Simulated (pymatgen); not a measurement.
# Two forms of FeGe₂ told apart by their powder lines

FeGe₂ is shown here in two structures: tetragonal I4/mcm with a = 5.919 Å and c = 4.903 Å, and orthorhombic Cmce with a = 10.437 Å, b = 8.012 Å and c = 8.170 Å; both cells were computed by DFT. Both patterns are computed, not measured: kinematic X-ray intensities for Cu Kα radiation (1.5418 Å) from 0° to 50°, with the atoms at rest and neutral spherical atoms. Lines under 1 % of the strongest are left out.

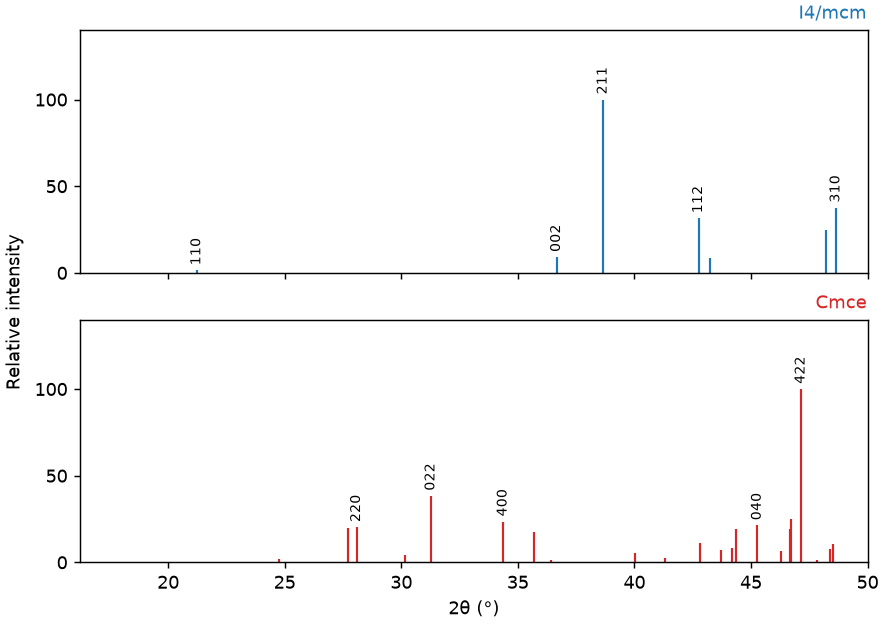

A line at 38.66° (100 %) points to I4/mcm: Cmce has none within 0.6° of it. A line at 47.15° (100 %) points to Cmce: I4/mcm has none within 0.6° of it. Both take about 14.3 Å³ an atom, so the density would hardly tell them apart. The simulation doesn't tell which of the two is stable.

Wall times of the underlying runs (pymatgen, X-ray powder pattern, FeGe2): 2 runs, 1.1 to 1.2 s each, on 1 thread of Arm Neoverse V2, shared host.
